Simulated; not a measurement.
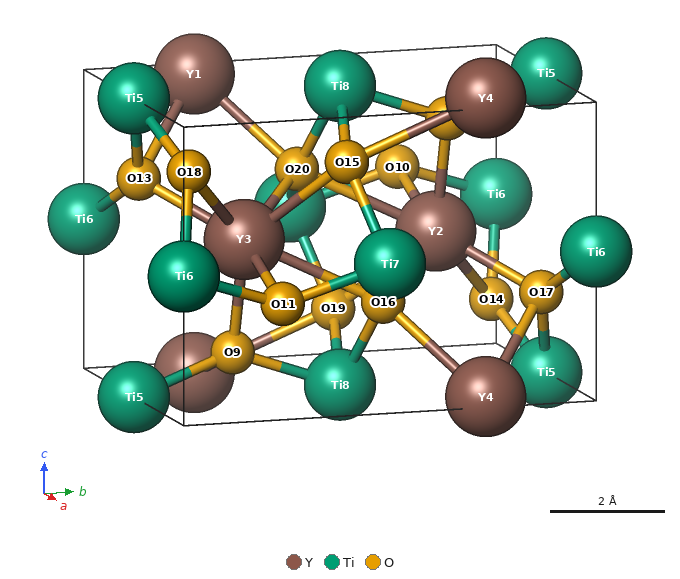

Figure 1. The input geometry (ball-and-stick view of the cell of the calculation, seen slightly off an axis; atoms are numbered from 1 in the order of the input).

## Geometry relaxation of YTiO3 (part 1 of 3)

System: YTiO3 (20 atoms in the cell).
Method: DFT PBE+U, scalar-relativistic, plane waves, PAW, Ueff = 3 eV on Ti d, spin-polarised.

The structure derives from an entry of the Crystallography Open Database. Figures and captions count atoms from 1; the log counts them from 0 in places.

**Input file**
```yaml
crystal:
  lattice:
    - [5.6901, 0.0, 0.0]
    - [0.0, 7.613, 0.0]
    - [0.0, 0.0, 5.3381]
  atoms:
    - { symbol: "Y", position: [0.07339, 0.25, 0.97895] }
    - { symbol: "Y", position: [0.42661, 0.75, 0.47895] }
    - { symbol: "Y", position: [0.57339, 0.25, 0.52105] }
    - { symbol: "Y", position: [0.92661, 0.75, 0.02105] }
    - { symbol: Ti, position: [0.5, 0.0, 0.0], spin: 0.74 }
    - { symbol: Ti, position: [0.0, 0.0, 0.5], spin: 0.74 }
    - { symbol: Ti, position: [0.0, 0.5, 0.5], spin: 0.74 }
    - { symbol: Ti, position: [0.5, 0.5, 0.0], spin: 0.74 }
    - { symbol: O, position: [0.45736, 0.25, 0.1209] }
    - { symbol: O, position: [0.04264, 0.75, 0.6209] }
    - { symbol: O, position: [0.95736, 0.25, 0.3791] }
    - { symbol: O, position: [0.54264, 0.75, 0.8791] }
    - { symbol: O, position: [0.30942, 0.05824, 0.69031] }
    - { symbol: O, position: [0.19058, 0.94176, 0.19031] }
    - { symbol: O, position: [0.80942, 0.44176, 0.80969] }
    - { symbol: O, position: [0.69058, 0.55824, 0.30969] }
    - { symbol: O, position: [0.69058, 0.94176, 0.30969] }
    - { symbol: O, position: [0.80942, 0.05824, 0.80969] }
    - { symbol: O, position: [0.19058, 0.55824, 0.19031] }
    - { symbol: O, position: [0.30942, 0.44176, 0.69031] }
basis:
  ecutwfc: 420
  ecutrho_ratio: 4
kpoints:
  mp_grid: { grid: [4, 4, 4] }
hamiltonian:
  xc: pbe
  hubbard: { sites: [{ species: Ti, l: d, u_eff: 3.0 }] }
scf:
  occupations: { method: gaussian, width: 0.05 }
  lower_state_search: "off"
output:
  forces: true
  stress: true
  eigenvalues: true
  populations: true
magnetization:
  spin_polarized: true
relax:
  f_tol: 0.04
  max_steps: 40
  cell: { stress_tol: 0.4, fix: [volume] }
checkpoint:
  read: start.run
  write: ck
  compress: false
  write_wavefunctions: false
  write_every: 100000
```

Run on 8 threads of AMD EPYC (Zen 3), 32 GiB of memory available, shared host.

Launch command:
```bash
dft run input.yaml --threads 8 --pin off --max-ram 22528MiB --backend cpu --events-out ev --progress --plain --runs-dir out
```

**The program's output**
```
Warning: checkpoint.read: spin seed differs: saved d56af81fa774…, current f742416b5af6…; the loaded state replaces the seed-built initial guess (but the starting_ns of a DFT+U solve that opens without the state's occupation matrices), so the run may converge into the producing seed's basin, or, where the symmetry group that follows from this deck's starting moments and starting_ns does not hold the saved magnetisation, lose that magnetisation at its first build. Where atoms have moved since the state was saved, this difference can also decide whether moments are moved with them. A self-consistent run of this deck without the state starts from its starting moments and, under a DFT+U term, its starting_ns
Y: projections on atomic orbitals take those of the free atom [Ar 3d10] 4s2 4p6 4d1 5s2, of charge +0.00 (hamiltonian.pseudopotentials.projection_atoms); the dataset's partial waves leave at most 3.7e-6 of an orbital's norm unspanned inside its sphere
Ti: projections on atomic orbitals take those of the free atom [Ne] 3s2 3p6 3d2 4s2, of charge +0.00 (hamiltonian.pseudopotentials.projection_atoms); the dataset's partial waves leave at most 4.1e-7 of an orbital's norm unspanned inside its sphere
O: projections on atomic orbitals take those of the free atom [He] 2s2 2p4, of charge +0.00 (hamiltonian.pseudopotentials.projection_atoms); the dataset's partial waves leave at most 1.9e-8 of an orbital's norm unspanned inside its sphere
Engine: dft, x86_64-unknown-linux-gnu
Pseudopotentials: kind: paw
Pseudopotential: Y, paw, valence charge 11, recommended cutoff 420 eV (normal), Y.paw
Pseudopotential: Ti, paw, valence charge 12, recommended cutoff 420 eV (normal), Ti.paw
Pseudopotential: O, paw, valence charge 6, recommended cutoff 420 eV (normal), O.paw
Functional definition: PBE
  parameter kappa = 0.804
  parameter beta = 0.06672455060314922
  exchange = pbe_x(kappa = kappa, mu = beta*pi^2/3)
  correlation = pbe_c(beta = beta)
Crystal: 20 atoms, lattice volume = 231.240 Å³
Basis set: ecut = 420 eV, 4483 PW (Γ), exchange–correlation on 80×108×72 points (8 copies of the dense FFT grid, shifted against one another)
Bands: 104, of which v1, the nominal top of the filled ones, is band 82 counted from 1 (81 counted from 0)
Symmetry: 8 space group operations
Space group: Pnma (ITA 62), of the structure as read, at distance tolerance 6.1e-5 Å
Magnetic group: BNS 62.441 (UNI 539), of the structure as read, at distance tolerance 6.1e-5 Å
k-points: 27 of 64
Non-local potential: Y, projectors of the file, l = 0: 3, l = 1: 2, l = 2: 2, l = 3: 1
Non-local potential: Ti, projectors of the file, l = 0: 3, l = 1: 2, l = 2: 3, l = 3: 1
Non-local potential: O, projectors of the file, l = 0: 2, l = 1: 2, l = 2: 1
PAW form: soft (Blöchl's): semilocal exchange-correlation on the pseudo side does not see the compensation charge
PAW one-centre angular grid: Y, 590 points (default); XC on 64 Gauss nodes
PAW one-centre angular grid: Ti, 590 points (default); XC on 64 Gauss nodes
PAW one-centre angular grid: O, 110 points (default); XC on 64 Gauss nodes
Initial density: read from a saved state, or passed on in memory by an earlier SCF of this step, an earlier step, the calling program or the single point that the run made first
Stability of the state it starts from, as read at its close in the collinear treatment: not read negative (Ritz values of 1 − χ₀K, real part plus size of imaginary part, from 0.14 to 0.64, by its mixing steps under the symmetry group of the SCF that read it); its run was given moments
Starting moments: Σ|m| = 2.96 μB on 4 of 20 sites; this step starts from the density that it was given
Initial wavefunctions: pseudopotential atomic-orbital guess
Functional: x = pbe(κ = 0.804, μ = 0.2195149727645171), c = pbe(β = 0.06672455060314922)
iter 1 solved again at ethr=5.67e-9 eV; its pass at ethr=3.10e-3 eV (dr2=9.29e-6 eV) is discarded
SCF iter   1: F=—  HF=-32228.693988 eV  |F-HF|=—  |Δ(HF+E_count)|=         —  Δρ=3.02e-6 (↑3.02e-6 ↓2.18e-6)  dr2=4.77e-8  dr2_m=1.75e-9  M=4.000 μB ∫|m|=4.181 μB  β_m=0.30  ethr=5.67e-9  ⟨swp⟩=4.5  Hψ=40202  notcnv=0
preconditioner: auto → Resta (q_TF=auto, 2.576 Å⁻¹)  ε∞=4.8  [insulator: Δε(μ)=1.682 eV  Ē_g=13.995 eV  σ=0.050 eV  W_gap=1.00  n_scr=62 (ndim 8)  ℏωp=27.2 eV  f_vac=0.000  D(μ)=0.00/eV (n_scr^D=0)  ε∞_Penn≈4.8]
spin=Collinear: Resta preconditioning applied to the charge; magnetization (m = ρ↑ − ρ↓) channel mixes plain (no charge-response kernel on spin).
SCF iter   2: F=-32228.693991 eV  HF=-32228.693991 eV  |F-HF|=5.68e-10  |Δ(HF+E_count)|=   3.14e-6  Δρ=1.62e-6 (↑1.62e-6 ↓5.98e-7)  dr2=5.79e-9  dr2_m=1.25e-9  M=4.000 μB ∫|m|=4.181 μB  ethr=2.91e-11  ⟨swp⟩=8.4  Hψ=16238  notcnv=0
SCF 1 converged in 2 iterations: F = -32228.693991 eV  dr2 = 5.79e-9
  greatest PAW one-centre occupation: 0.999 electrons in one spin orbital (limit 2), on the Ti atom at site 7 (counted from 0), in its partial waves of l = 0
relax step   1: F+E_penalty+E_count = -32228.69399068 eV  Δ(F+E_penalty+E_count) = +0.000e0 eV  max|allowed force component| = 2.873e-1 eV/Å  Δτ_max = 0.0000 Å  P = +5.617 GPa  Ω = 231.240 Å³  fix = [volume]  reactions: volume +5.617 GPa  (2 SCF iters, dr2 threshold 1.00e-7 eV, accepted)
Basis set: ecut = 420 eV, 4491 PW (Γ), exchange–correlation on 80×108×72 points (8 copies of the dense FFT grid, shifted against one another)
Initial density: handed on by an earlier stage of this run
Initial wavefunctions: those handed on with the density
iter 1 solved again at ethr=1.03e-5 eV; its pass at ethr=3.10e-3 eV (dr2=1.69e-2 eV) is discarded
SCF iter   1: F=—  HF=-32228.730194 eV  |F-HF|=—  |Δ(HF+E_count)|=         —  Δρ=1.49e-3 (↑1.49e-3 ↓1.39e-3)  dr2=1.67e-2  dr2_m=1.97e-4  M=4.000 μB ∫|m|=4.182 μB  β_m=0.30  ethr=1.03e-5  ⟨swp⟩=3.5  Hψ=26382  notcnv=0  defer=1
preconditioner: auto → Resta (q_TF=auto, 2.576 Å⁻¹)  ε∞=4.8  [insulator: Δε(μ)=1.746 eV  Ē_g=13.973 eV  σ=0.050 eV  W_gap=1.00  n_scr=62 (ndim 8)  ℏωp=27.2 eV  f_vac=0.000  D(μ)=0.00/eV (n_scr^D=0)  ε∞_Penn≈4.8]
spin=Collinear: Resta preconditioning applied to the charge; magnetization (m = ρ↑ − ρ↓) channel mixes plain (no charge-response kernel on spin).
SCF iter   2: F=—  HF=-32228.728272 eV  |F-HF|=—  |Δ(HF+E_count)|=   1.92e-3  Δρ=1.02e-3 (↑1.02e-3 ↓9.48e-4)  dr2=7.33e-3  dr2_m=1.19e-4  M=4.000 μB ∫|m|=4.183 μB  β_m=0.58  ethr=1.02e-5  ⟨swp⟩=1.0  Hψ=5616  notcnv=0
SCF iter   3: F=—  HF=-32228.727413 eV  |F-HF|=—  |Δ(HF+E_count)|=   8.60e-4  Δρ=3.57e-4 (↑3.57e-4 ↓2.68e-4)  dr2=6.36e-4  dr2_m=3.54e-5  M=4.000 μB ∫|m|=4.184 μB  β_m=0.62  ethr=4.47e-6  ⟨swp⟩=2.0  Hψ=8757  notcnv=0
SCF iter   4: F=—  HF=-32228.727673 eV  |F-HF|=—  |Δ(HF+E_count)|=   2.60e-4  Δρ=2.10e-4 (↑2.10e-4 ↓8.11e-5)  dr2=7.84e-5  dr2_m=2.15e-5  M=4.000 μB ∫|m|=4.185 μB  β_m=0.81  ethr=3.88e-7  ⟨swp⟩=2.0  Hψ=8176  notcnv=0
SCF iter   5: F=—  HF=-32228.727866 eV  |F-HF|=—  |Δ(HF+E_count)|=   1.92e-4  Δρ=1.53e-4 (↑1.53e-4 ↓4.11e-5)  dr2=3.28e-5  dr2_m=1.24e-5  M=4.000 μB ∫|m|=4.185 μB  β_m=0.90  ethr=4.78e-8  ⟨swp⟩=2.3  Hψ=9878  notcnv=0
SCF iter   6: F=—  HF=-32228.728013 eV  |F-HF|=—  |Δ(HF+E_count)|=   1.48e-4  Δρ=1.15e-4 (↑1.15e-4 ↓2.43e-5)  dr2=1.38e-5  dr2_m=7.01e-6  M=4.000 μB ∫|m|=4.184 μB  β_m=0.38  ethr=2.00e-8  ⟨swp⟩=2.4  Hψ=10137  notcnv=0
SCF iter   7: F=—  HF=-32228.728116 eV  |F-HF|=—  |Δ(HF+E_count)|=   1.03e-4  Δρ=8.84e-5 (↑8.84e-5 ↓1.77e-5)  dr2=8.17e-6  dr2_m=4.12e-6  M=4.000 μB ∫|m|=4.184 μB  β_m=0.66  ethr=8.39e-9  ⟨swp⟩=2.4  Hψ=10169  notcnv=0
SCF iter   8: F=—  HF=-32228.728247 eV  |F-HF|=—  |Δ(HF+E_count)|=   1.30e-4  Δρ=5.53e-5 (↑5.53e-5 ↓2.95e-5)  dr2=8.53e-6  dr2_m=1.12e-6  M=4.000 μB ∫|m|=4.184 μB  β_m=0.81  ethr=4.98e-9  ⟨swp⟩=3.2  Hψ=11151  notcnv=0
iter 9 did not close the SCF: its close was put off for a magnetic moment that had not settled (scf_convergence_deferred on its scf_iter line)
SCF iter   9: F=-32228.728279 eV  HF=-32228.728278 eV  |F-HF|=8.67e-7  |Δ(HF+E_count)|=   3.13e-5  Δρ=2.17e-5 (↑2.17e-5 ↓7.15e-6)  dr2=6.44e-7  dr2_m=2.35e-7  M=4.000 μB ∫|m|=4.184 μB  β_m=0.90  ethr=1.22e-9  ⟨swp⟩=8.5  Hψ=29150  notcnv=0
iter 10 did not close the SCF: its close was put off until two iterations running show no level that it waits for move by more than its bar (scf_convergence_deferred on its scf_iter line)
SCF iter  10: F=-32228.728281 eV  HF=-32228.728281 eV  |F-HF|=3.65e-7  |Δ(HF+E_count)|=   2.89e-6  Δρ=1.32e-5 (↑1.32e-5 ↓3.09e-6)  dr2=2.12e-7  dr2_m=9.22e-8  M=4.000 μB ∫|m|=4.184 μB  β_m=0.95  ethr=3.93e-10  ⟨swp⟩=1.8  Hψ=16689  notcnv=0
SCF iter  11: F=-32228.728283 eV  HF=-32228.728282 eV  |F-HF|=1.56e-7  |Δ(HF+E_count)|=   1.33e-6  Δρ=9.99e-6 (↑9.99e-6 ↓1.86e-6)  dr2=1.35e-7  dr2_m=5.26e-8  M=4.000 μB ∫|m|=4.184 μB  ethr=1.29e-10  ⟨swp⟩=1.1  Hψ=15983  notcnv=0
SCF 2 converged in 11 iterations: F = -32228.728283 eV  dr2 = 1.35e-7
relax step   2: F+E_penalty+E_count = -32228.72828257 eV  Δ(F+E_penalty+E_count) = -3.429e-2 eV  max|allowed force component| = 6.871e-2 eV/Å  Δτ_max = 0.0326 Å  P = +5.436 GPa  Ω = 231.240 Å³  energy of the carried Pulay correction = +5.791e-16 eV  fix = [volume]  reactions: volume +5.436 GPa  (11 SCF iters, dr2 threshold 2.00e-6 eV, accepted)
Basis set: ecut = 420 eV, 4511 PW (Γ), exchange–correlation on 80×108×72 points (8 copies of the dense FFT grid, shifted against one another)
iter 1 solved again at ethr=2.33e-6 eV; its pass at ethr=3.10e-3 eV (dr2=3.81e-3 eV) is discarded
SCF iter   1: F=—  HF=-32228.731820 eV  |F-HF|=—  |Δ(HF+E_count)|=         —  Δρ=6.94e-4 (↑6.94e-4 ↓6.45e-4)  dr2=3.91e-3  dr2_m=8.72e-5  M=4.000 μB ∫|m|=4.185 μB  β_m=0.30  ethr=2.33e-6  ⟨swp⟩=2.2  Hψ=24394  notcnv=0
preconditioner: auto → Resta (q_TF=auto, 2.576 Å⁻¹)  ε∞=4.8  [insulator: Δε(μ)=1.757 eV  Ē_g=13.957 eV  σ=0.050 eV  W_gap=1.00  n_scr=62 (ndim 8)  ℏωp=27.2 eV  f_vac=0.000  D(μ)=0.00/eV (n_scr^D=0)  ε∞_Penn≈4.8]
spin=Collinear: Resta preconditioning applied to the charge; magnetization (m = ρ↑ − ρ↓) channel mixes plain (no charge-response kernel on spin).
SCF iter   2: F=—  HF=-32228.731513 eV  |F-HF|=—  |Δ(HF+E_count)|=   3.07e-4  Δρ=5.08e-4 (↑5.08e-4 ↓4.53e-4)  dr2=1.87e-3  dr2_m=5.67e-5  M=4.000 μB ∫|m|=4.186 μB  β_m=0.64  ethr=2.33e-6  ⟨swp⟩=1.0  Hψ=5616  notcnv=0
SCF iter   3: F=—  HF=-32228.731483 eV  |F-HF|=—  |Δ(HF+E_count)|=   3.01e-5  Δρ=2.28e-4 (↑2.28e-4 ↓1.46e-4)  dr2=2.16e-4  dr2_m=1.71e-5  M=4.000 μB ∫|m|=4.186 μB  β_m=0.68  ethr=1.14e-6  ⟨swp⟩=2.0  Hψ=7850  notcnv=0
SCF iter   4: F=—  HF=-32228.731722 eV  |F-HF|=—  |Δ(HF+E_count)|=   2.39e-4  Δρ=1.70e-4 (↑1.70e-4 ↓5.32e-5)  dr2=4.09e-5  dr2_m=1.44e-5  M=4.000 μB ∫|m|=4.186 μB  β_m=0.84  ethr=1.32e-7  ⟨swp⟩=2.0  Hψ=8300  notcnv=0
SCF iter   5: F=—  HF=-32228.731872 eV  |F-HF|=—  |Δ(HF+E_count)|=   1.50e-4  Δρ=1.37e-4 (↑1.37e-4 ↓3.42e-5)  dr2=2.46e-5  dr2_m=1.00e-5  M=4.000 μB ∫|m|=4.186 μB  β_m=0.66  ethr=2.49e-8  ⟨swp⟩=2.4  Hψ=10104  notcnv=0
SCF iter   6: F=—  HF=-32228.732036 eV  |F-HF|=—  |Δ(HF+E_count)|=   1.64e-4  Δρ=9.50e-5 (↑9.50e-5 ↓1.95e-5)  dr2=1.01e-5  dr2_m=4.96e-6  M=4.000 μB ∫|m|=4.186 μB  β_m=0.38  ethr=1.50e-8  ⟨swp⟩=2.5  Hψ=10239  notcnv=0
SCF iter   7: F=—  HF=-32228.732131 eV  |F-HF|=—  |Δ(HF+E_count)|=   9.45e-5  Δρ=6.45e-5 (↑6.45e-5 ↓1.29e-5)  dr2=4.26e-6  dr2_m=2.20e-6  M=4.000 μB ∫|m|=4.186 μB  β_m=0.88  ethr=6.15e-9  ⟨swp⟩=2.5  Hψ=10318  notcnv=0
SCF iter   8: F=—  HF=-32228.732208 eV  |F-HF|=—  |Δ(HF+E_count)|=   7.72e-5  Δρ=2.31e-5 (↑2.31e-5 ↓7.97e-6)  dr2=9.97e-7  dr2_m=2.54e-7  M=4.000 μB ∫|m|=4.185 μB  β_m=0.94  ethr=2.60e-9  ⟨swp⟩=3.5  Hψ=12770  notcnv=0
SCF iter   9: F=—  HF=-32228.732210 eV  |F-HF|=—  |Δ(HF+E_count)|=   2.55e-6  Δρ=2.03e-5 (↑2.03e-5 ↓1.10e-5)  dr2=1.21e-6  dr2_m=1.53e-7  M=4.000 μB ∫|m|=4.185 μB  β_m=0.97  ethr=3.51e-10  ⟨swp⟩=9.5  Hψ=25867  notcnv=0
SCF iter  10: F=—  HF=-32228.732213 eV  |F-HF|=—  |Δ(HF+E_count)|=   2.12e-6  Δρ=1.79e-5 (↑1.79e-5 ↓1.08e-5)  dr2=1.21e-6  dr2_m=1.07e-7  M=4.000 μB ∫|m|=4.185 μB  β_m=0.99  ethr=6.08e-10  ⟨swp⟩=2.1  Hψ=10051  notcnv=0
iter 11 did not close the SCF: its close was put off for a magnetic moment that had not settled (scf_convergence_deferred on its scf_iter line)
SCF iter  11: F=-32228.732215 eV  HF=-32228.732214 eV  |F-HF|=1.29e-7  |Δ(HF+E_count)|=   1.87e-6  Δρ=9.25e-6 (↑9.25e-6 ↓2.41e-6)  dr2=1.24e-7  dr2_m=4.40e-8  M=4.000 μB ∫|m|=4.186 μB  β_m=0.99  ethr=3.51e-10  ⟨swp⟩=2.1  Hψ=17840  notcnv=0
SCF iter  12: F=-32228.732216 eV  HF=-32228.732216 eV  |F-HF|=6.76e-8  |Δ(HF+E_count)|=   1.32e-6  Δρ=4.98e-6 (↑4.98e-6 ↓3.25e-6)  dr2=1.05e-7  dr2_m=6.84e-9  M=4.000 μB ∫|m|=4.186 μB  ethr=7.56e-11  ⟨swp⟩=1.9  Hψ=17598  notcnv=0
SCF 3 converged in 12 iterations: F = -32228.732216 eV  dr2 = 1.05e-7
relax step   3: F+E_penalty+E_count = -32228.73221572 eV  Δ(F+E_penalty+E_count) = -3.933e-3 eV  max|allowed force component| = 4.436e-2 eV/Å  Δτ_max = 0.0164 Å  P = +5.540 GPa  Ω = 231.240 Å³  energy of the carried Pulay correction = +2.896e-16 eV  fix = [volume]  reactions: volume +5.540 GPa  (12 SCF iters, dr2 threshold 5.76e-7 eV, accepted)
Basis set: ecut = 420 eV, 4503 PW (Γ), exchange–correlation on 80×108×72 points (8 copies of the dense FFT grid, shifted against one another)
iter 1 solved again at ethr=2.08e-7 eV; its pass at ethr=3.10e-3 eV (dr2=3.42e-4 eV) is discarded
```

Timing: the PBE+U fixed-volume relaxation behind this (20 atoms in its input) needed 90 s of wall time on 8 threads of AMD EPYC 7R43 (Zen 3). The machine was shared, so the time is rough. The program was a development build.
